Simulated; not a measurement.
# Valence photoemission of 1T-SnBr₂ bilayer: which shell makes which peak

1T-SnBr₂ bilayer, with a = 4.330 Å in the plane. Calculated with the LDA functional (a plane-wave cutoff of 420 eV and 6 × 6 × 1 k-points). Each shell's density of states is weighted with its atomic cross section and its angular factor (linearly polarised light, analyser at 0°) and broadened (Gaussian of 0.45 eV, Lorentzian of 0.1 eV growing by 0.03 eV per eV of depth). Atoms further below the surface count less.

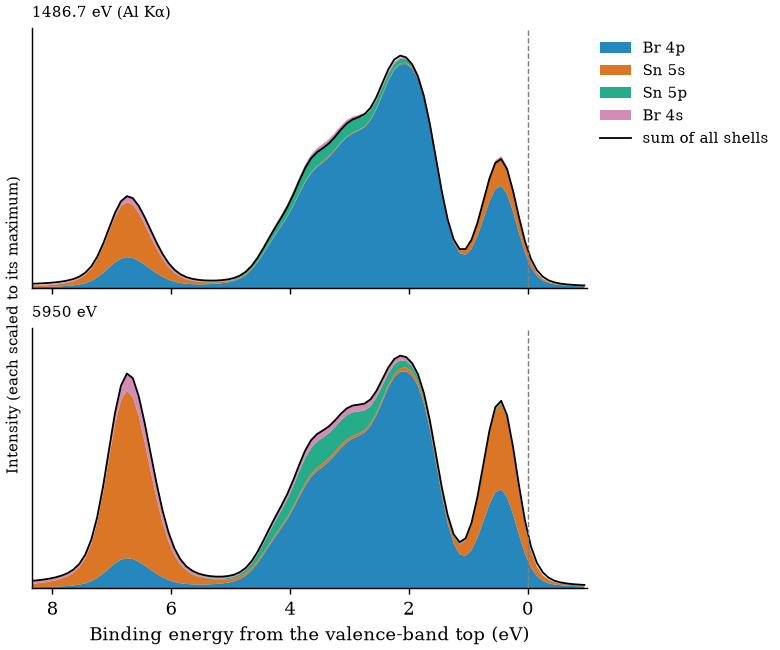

At 1486.7 eV the plotted intensity is mainly Br 4p (81 %) with Sn 5s (11 %). At 5950 eV the plotted intensity is mostly Br 4p (62 %) with Sn 5s (27 %). The share of Sn 5s grows the most on going to the higher photon energy. Between 1486.7 and 5950 eV the cross section per electron falls by a factor of 36 for Br 4p and of 14 for Sn 5s. Other strong lines lie outside the plot: Br 4s at 14.3 eV and Sn 4d at 20.8 eV. Measured levels of such inner shells lie deeper. Spin–orbit coupling, left out here, splits the Sn 4d line.

The levels are Kohn–Sham ones, so measured peaks can lie elsewhere, and satellites and background are missing. Spin–orbit coupling is left out; with Br and Sn it would split and shift some states.

The run (SCF, states at listed k-points, fields at the nuclei and DOS, LDA, SnBr2, 6 atoms, k-mesh 6×6×1, cutoff 420 eV) took 13 s on 4 threads of Intel Xeon Platinum 8375C at 2.90GHz (Ice Lake), shared host.
